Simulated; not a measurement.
## Geometry relaxation, with input and output: C₅H₁₅AsSi (part 1 of 2)

C₅H₁₅AsSi, computed with RKS PBE-D4/def2-SVP.

The geometry: force-field start. Figures and captions count atoms from 1; the log counts them from 0 in places.

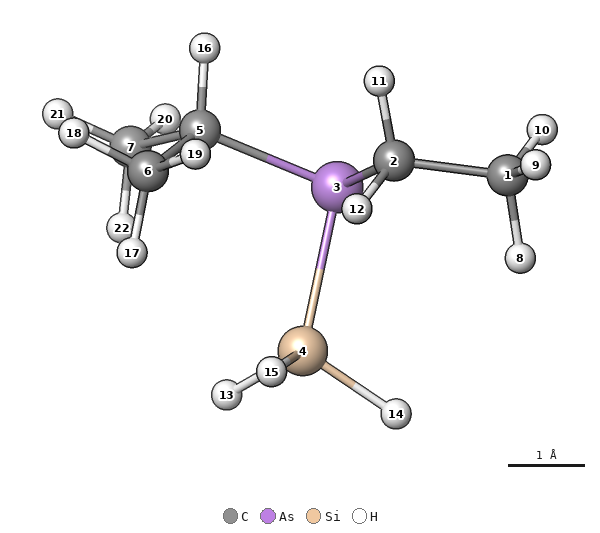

**Figure 1.** The starting structure (ball-and-stick view, seen at a tilt; atoms are numbered from 1 in the order of the input).

Input file
```yaml
crystal:
  periodic: [false, false, false]
  atoms:
    - {symbol: C, position_ang: [-0.700200, -2.713600, -1.444100]}
    - {symbol: C, position_ang: [-0.304800, -1.777700, -0.310800]}
    - {symbol: As, position_ang: [0.482900, -0.116800, -1.040800]}
    - {symbol: Si, position_ang: [-1.419200, 1.079100, -1.126500]}
    - {symbol: C, position_ang: [1.210300, 0.580800, 0.697400]}
    - {symbol: C, position_ang: [0.189200, 0.631400, 1.860000]}
    - {symbol: C, position_ang: [1.829000, 1.980700, 0.496400]}
    - {symbol: H, position_ang: [-1.474300, -2.130400, -2.077000]}
    - {symbol: H, position_ang: [-1.186900, -3.586000, -1.008400]}
    - {symbol: H, position_ang: [0.122100, -2.929600, -2.072800]}
    - {symbol: H, position_ang: [0.444700, -2.313600, 0.320200]}
    - {symbol: H, position_ang: [-1.158500, -1.533500, 0.345400]}
    - {symbol: H, position_ang: [-1.265400, 2.538700, -1.152300]}
    - {symbol: H, position_ang: [-2.230100, 0.711300, -2.338200]}
    - {symbol: H, position_ang: [-2.352800, 0.718000, 0.026700]}
    - {symbol: H, position_ang: [2.043100, -0.053500, 1.037900]}
    - {symbol: H, position_ang: [-0.630300, 1.345100, 1.649100]}
    - {symbol: H, position_ang: [0.677700, 0.973400, 2.808800]}
    - {symbol: H, position_ang: [-0.210200, -0.405600, 2.068200]}
    - {symbol: H, position_ang: [2.529300, 1.957500, -0.294100]}
    - {symbol: H, position_ang: [2.261600, 2.352100, 1.406900]}
    - {symbol: H, position_ang: [1.033500, 2.662200, 0.176600]}
basis:
  gaussian: {orbitals: def2-SVP}
hamiltonian: {xc: pbe, dispersion: d4}
relax: {f_tol: 0.03, max_steps: 200}
```

Run on 4 CPU threads and a GPU, shared host.

Command:
```bash
dft run in.yaml --threads 4 --pin off --events-out ev --progress --plain --max-ram 66560MiB --backend cuda --devices 0, --max-vram 37GiB
```

Log
```
Functional definition: PBE
  name "PBE"
  cite "Perdew, Burke & Ernzerhof, Phys. Rev. Lett. 77, 3865 (1996) doi:10.1103/PhysRevLett.77.3865"
  parent pbe
  parameter kappa = 0.804
  parameter beta = 0.06672455060314922
  exchange = pbe_x(kappa = kappa, mu = beta*pi^2/3)
  correlation = pbe_c(beta = beta)
2219 factors; their error is unknown
mean field evaluation 1: about -74093.7007 eV, gradient 8.8e1 eV
mean field evaluation 2: about -74055.5218 eV, gradient 1.4e2 eV
mean field evaluation 4: about -74113.1247 eV, gradient 1.2e1 eV
mean field evaluation 8: about -74113.5122 eV, gradient 2.9e-1 eV
mean field evaluation 16: about -74113.3840 eV, gradient 9.4e-4 eV
mean field -74113.38396684 eV, -2723.6166249254 hartree, gradient 3.1e-5 eV, S^2 0.000000; 0 other end points of the search recorded, 0 dependent functions left out
the calculation of the forces begins
reference -74113.38401099 eV, -2723.6166265477 hartree; 46, 46 occupied and 149, 149 virtual orbitals, 2219 factors
relax step   1: F+E_penalty+E_count = -74114.01161775 eV  Δ(F+E_penalty+E_count) = +0.000e0 eV  max|allowed force component| = 2.526e0 eV/Å  Δτ_max = 0.0000 Å  (30 SCF iters, accepted)
these checks for a lower state are left out or cut short: starts, cluster_reference, orbital_swaps, neighbouring_geometries, increment
2219 factors; their error is unknown
mean field -74113.84078237 eV, -2723.6334125867 hartree, gradient 8.7e-6 eV, S^2 0.000000; 0 other end points of the search recorded, 0 dependent functions left out
[... from here on the field's lines of each further geometry are left out, up to the last ...]
relax step   2: F+E_penalty+E_count = -74114.45243259 eV  Δ(F+E_penalty+E_count) = -4.408e-1 eV  max|allowed force component| = 9.323e-1 eV/Å  Δτ_max = 0.1802 Å  (30 SCF iters, accepted)
relax step   3: F+E_penalty+E_count = -74114.51631743 eV  Δ(F+E_penalty+E_count) = -6.388e-2 eV  max|allowed force component| = 1.736e-1 eV/Å  Δτ_max = 0.1103 Å  (30 SCF iters, accepted)
relax step   4: F+E_penalty+E_count = -74114.52731568 eV  Δ(F+E_penalty+E_count) = -1.100e-2 eV  max|allowed force component| = 1.236e-1 eV/Å  Δτ_max = 0.0341 Å  (32 SCF iters, accepted)
relax step   5: F+E_penalty+E_count = -74114.52916960 eV  Δ(F+E_penalty+E_count) = -1.854e-3 eV  max|allowed force component| = 5.792e-2 eV/Å  Δτ_max = 0.0847 Å  (31 SCF iters, accepted)
relax step   6: F+E_penalty+E_count = -74114.53124875 eV  Δ(F+E_penalty+E_count) = -2.079e-3 eV  max|allowed force component| = 3.326e-2 eV/Å  Δτ_max = 0.0580 Å  (30 SCF iters, accepted)
relax step   7: F+E_penalty+E_count = -74114.53270500 eV  Δ(F+E_penalty+E_count) = -1.456e-3 eV  max|allowed force component| = 5.077e-2 eV/Å  Δτ_max = 0.0653 Å  (30 SCF iters, accepted)
relax step   8: F+E_penalty+E_count = -74114.53374038 eV  Δ(F+E_penalty+E_count) = -1.035e-3 eV  max|allowed force component| = 8.122e-2 eV/Å  Δτ_max = 0.0709 Å  (31 SCF iters, accepted)
relax step   9: F+E_penalty+E_count = -74114.53471455 eV  Δ(F+E_penalty+E_count) = -9.742e-4 eV  max|allowed force component| = 5.876e-2 eV/Å  Δτ_max = 0.0285 Å  (31 SCF iters, accepted)
relax step  10: F+E_penalty+E_count = -74114.53554350 eV  Δ(F+E_penalty+E_count) = -8.289e-4 eV  max|allowed force component| = 3.774e-2 eV/Å  Δτ_max = 0.0575 Å  (32 SCF iters, accepted)
relax step  11: F+E_penalty+E_count = -74114.53618046 eV  Δ(F+E_penalty+E_count) = -6.370e-4 eV  max|allowed force component| = 3.842e-2 eV/Å  Δτ_max = 0.0339 Å  (29 SCF iters, accepted)
the calculation of the forces begins
reference -74113.92209927 eV, -2723.6364009275 hartree; 46, 46 occupied and 149, 149 virtual orbitals, 2219 factors
relax step  12: F+E_penalty+E_count = -74114.53645560 eV  Δ(F+E_penalty+E_count) = -2.751e-4 eV  max|allowed force component| = 2.919e-2 eV/Å  Δτ_max = 0.0355 Å  (31 SCF iters, accepted)
```

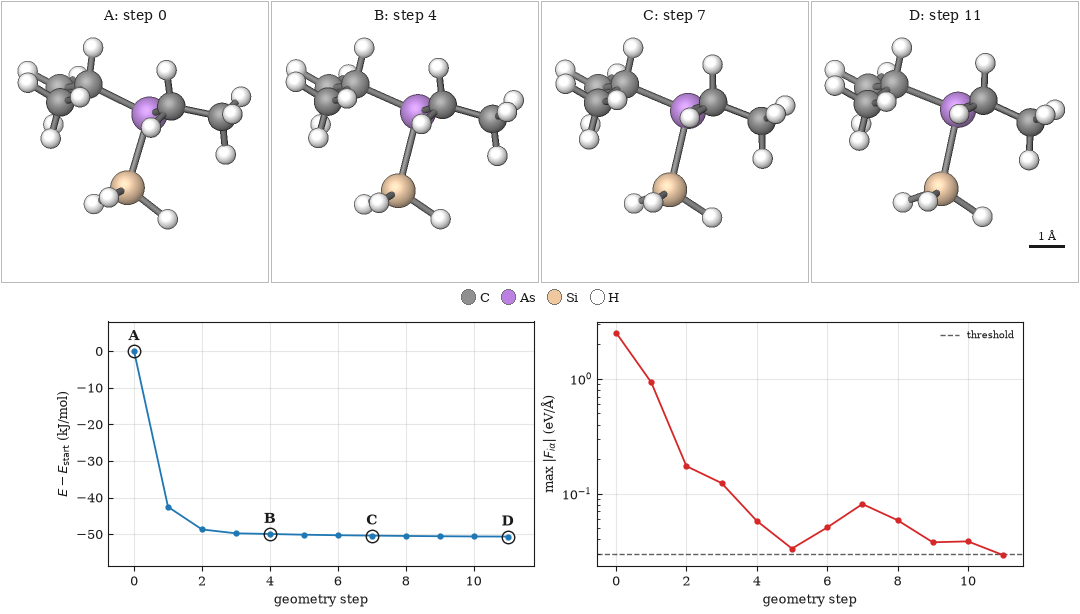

**Figure 2.** Frames of the relaxation (ball-and-stick view, seen at a tilt) above the curves, on which the letters mark them (the first geometry is step 0 here and step 1 in the log).

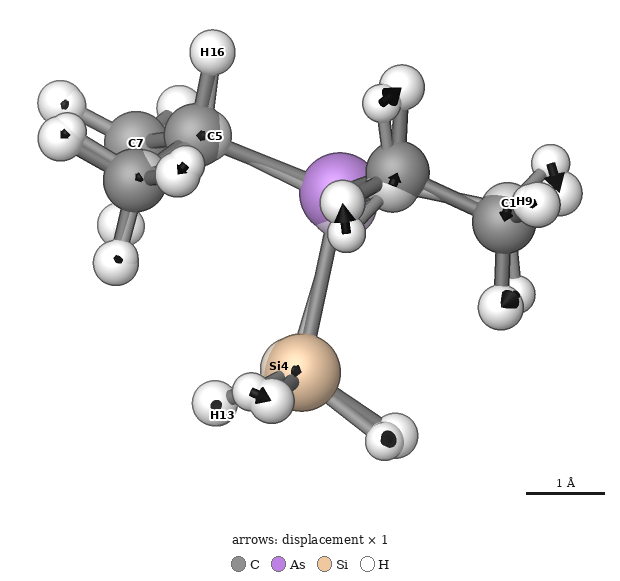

**Figure 3.** Start (faint) and end (solid) with the displacements as black arrows, at true length (ball-and-stick view, seen at a tilt). The two geometries are laid on each other by the best rigid fit. Over 11 geometry steps the energy falls by 50.6 kJ/mol. Largest force component: 2.5 eV/Å at the start, 0.029 eV/Å at the end. The largest moves after the best rigid fit, 0.40 Å, are those of H10 and H12. Largest moves by element: H 0.40 Å, C 0.18 Å, As 0.15 Å, Si 0.13 Å. Among the contacts that change: As3–Si4 2.248 → 2.389 Å, C1–H10 1.057 → 1.110 Å, C1–H8 1.158 → 1.111 Å, Si4–H13 1.468 → 1.509 Å. Among the angles that change: As3–C5–H16 110.0° → 101.7°, H9–C1–H10 114.9° → 107.6°, As3–Si4–H13 116.2° → 109.9°. (Atoms are counted from 1 in the order of the input.)

```
2219 factors; their error is unknown
mean field -74113.92205493 eV, -2723.6363992979 hartree, gradient 1.8e-5 eV, S^2 0.000000; 1 other end points of the search recorded, 0 dependent functions left out
the calculation of the forces begins
reference -74113.92209927 eV, -2723.6364009275 hartree; 46, 46 occupied and 149, 149 virtual orbitals, 2219 factors
Total energy: -74114.53649994 eV, -2723.6589797357 hartree
Atom 0 at    -0.865314    -2.651379    -1.431815 Å, force     0.003414     0.027492     0.000419 eV/Å
Atom 1 at    -0.157114    -1.878092    -0.319296 Å, force     0.012955    -0.029154    -0.001498 eV/Å
Atom 2 at     0.612253    -0.142655    -0.976935 Å, force    -0.002800    -0.005097    -0.016119 eV/Å
Atom 3 at    -1.483613     0.984817    -1.183396 Å, force    -0.003377     0.029188     0.014678 eV/Å
Atom 4 at     1.212784     0.646600     0.792916 Å, force    -0.007838     0.012918     0.006281 eV/Å
Atom 5 at     0.156575     0.709213     1.893969 Å, force     0.007901    -0.002994     0.006778 eV/Å
Atom 6 at     1.852705     2.012016     0.525154 Å, force    -0.010202    -0.013128    -0.013427 eV/Å
Atom 7 at    -1.756142    -2.105254    -1.809570 Å, force     0.016507    -0.011081     0.008025 eV/Å
Atom 8 at    -1.216939    -3.640917    -1.072096 Å, force     0.001082    -0.003081    -0.003344 eV/Å
Atom 9 at    -0.196678    -2.828233    -2.300236 Å, force    -0.012677    -0.000294     0.017227 eV/Å
Atom 10 at     0.710131    -2.452721     0.071669 Å, force    -0.016624     0.004233    -0.002877 eV/Å
Atom 11 at    -0.839861    -1.690802     0.535080 Å, force     0.008347    -0.004333    -0.014347 eV/Å
Atom 12 at    -1.280135     2.473671    -1.049303 Å, force    -0.013710    -0.016279    -0.001570 eV/Å
Atom 13 at    -2.061332     0.723751    -2.550879 Å, force     0.013025    -0.001726     0.014543 eV/Å
Atom 14 at    -2.504016     0.545155    -0.159268 Å, force     0.009837     0.006320    -0.017297 eV/Å
Atom 15 at     2.011109    -0.067102     1.098660 Å, force    -0.007837    -0.000384    -0.008258 eV/Å
Atom 16 at    -0.658213     1.419133     1.637697 Å, force     0.002187     0.001767    -0.000085 eV/Å
Atom 17 at     0.608036     1.063940     2.846618 Å, force    -0.004554    -0.000075     0.002257 eV/Å
Atom 18 at    -0.307040    -0.276559     2.097535 Å, force    -0.002517     0.004044     0.003014 eV/Å
Atom 19 at     2.642828     1.955160    -0.250987 Å, force    -0.000154     0.003721     0.006274 eV/Å
Atom 20 at     2.313312     2.419485     1.450834 Å, force     0.000261    -0.001020    -0.002657 eV/Å
Atom 21 at     1.097364     2.750775     0.182249 Å, force     0.006771    -0.001039     0.001983 eV/Å
Dipole moment:     0.060642    -0.125992     0.255819 e Å
```

Trajectory as extended XYZ (Å, eV, eV/Å), 10 of the 12 frames kept, from step=1 to step=12
```
22
Properties=species:S:1:pos:R:3:forces:R:3 step=1 energy=-74114.01162
C    -0.7002   -2.7136   -1.4441   -2.5257   2.1537   0.3185
C    -0.3048   -1.7777   -0.3108    0.2516  -0.5929   0.1502
As    0.4829   -0.1168   -1.0408    2.0893  -0.7277   0.1160
Si   -1.4192    1.0791   -1.1265   -2.0613  -0.0057   0.3199
C     1.2103    0.5808    0.6974   -0.1994   1.1846   1.0244
C     0.1892    0.6314    1.8600    0.3701  -0.8007   0.0815
C     1.8290    1.9807    0.4964   -1.8965  -0.9371  -0.0575
H    -1.4743   -2.1304   -2.0770    0.7081  -1.0061   0.4449
H    -1.1869   -3.5860   -1.0084   -0.1805  -0.7136  -0.1595
H     0.1221   -2.9296   -2.0728    1.3550  -0.6805  -1.0353
H     0.4447   -2.3136    0.3202    0.0954   0.4499   0.0168
H    -1.1585   -1.5335    0.3454   -0.1560  -0.0461   0.0567
H    -1.2654    2.5387   -1.1523    0.2335   0.6773  -0.0045
H    -2.2301    0.7113   -2.3382    0.1231  -0.0469  -0.1863
H    -2.3528    0.7180    0.0267    0.1309   0.1539  -0.1195
H     2.0431   -0.0535    1.0379    0.1301  -0.6482  -0.3044
H    -0.6303    1.3451    1.6491   -0.1659  -0.1254   0.0225
H     0.6777    0.9734    2.8088   -0.0266  -0.0585  -0.2728
H    -0.2102   -0.4056    2.0682   -0.0476   0.7479  -0.0740
H     2.5293    1.9575   -0.2941    1.5027   0.0706  -1.2704
H     2.2616    2.3521    1.4069    0.5633   0.4131   0.9434
H     1.0335    2.6622    0.1766   -0.2935   0.5384  -0.0107
22
Properties=species:S:1:pos:R:3:forces:R:3 step=2 energy=-74114.45243
C    -0.7496   -2.7657   -1.4960   -0.6412   0.9323  -0.0306
C    -0.3205   -1.8275   -0.3610    0.2035  -0.2486   0.3592
As    0.5435   -0.1324   -0.9819   -0.0516   0.2363  -0.3701
Si   -1.5001    1.0438   -1.0851   -0.2544   0.0377  -0.2534
C     1.2049    0.6630    0.7531    0.0808  -0.2261   0.4264
C     0.1986    0.6856    1.9199    0.2619  -0.1464  -0.0843
C     1.8607    2.0381    0.5020   -0.8347  -0.4838  -0.0069
H    -1.5231   -2.2822   -2.1610    0.3622  -0.1906   0.3417
H    -1.2166   -3.6777   -1.0872    0.0607  -0.2453   0.0046
H     0.0989   -3.0145   -2.1379    0.3680  -0.3086  -0.2811
H     0.4694   -2.2942    0.2745   -0.1729  -0.1080  -0.0742
H    -1.1736   -1.6003    0.3080   -0.0234  -0.0005   0.0555
H    -1.2299    2.5175   -1.1332   -0.0366   0.1628   0.0139
H    -2.1889    0.6645   -2.3805    0.0017   0.0348   0.1366
H    -2.4564    0.7586    0.0586    0.0982  -0.0006  -0.1102
H     2.0070   -0.0762    0.9994   -0.0257   0.1695   0.0725
H    -0.6216    1.4089    1.7379   -0.0498   0.0086  -0.0146
H     0.7083    1.0007    2.8600   -0.0419  -0.0082  -0.0691
H    -0.2557   -0.3146    2.1163    0.0812   0.2231  -0.0894
H     2.5896    1.9907   -0.3120    0.4087  -0.0004  -0.2855
H     2.3488    2.3934    1.4209    0.2201   0.1310   0.2293
H     1.0971    2.7905    0.2139   -0.0147   0.0309   0.0299
```

Time and hardware: the run behind this (22 atoms in its input) took 35 s of wall time on one NVIDIA H100 GPU, with 4 threads of AMD EPYC 7R13. The machine and GPU were shared, so the time is rough. The program was a development build.
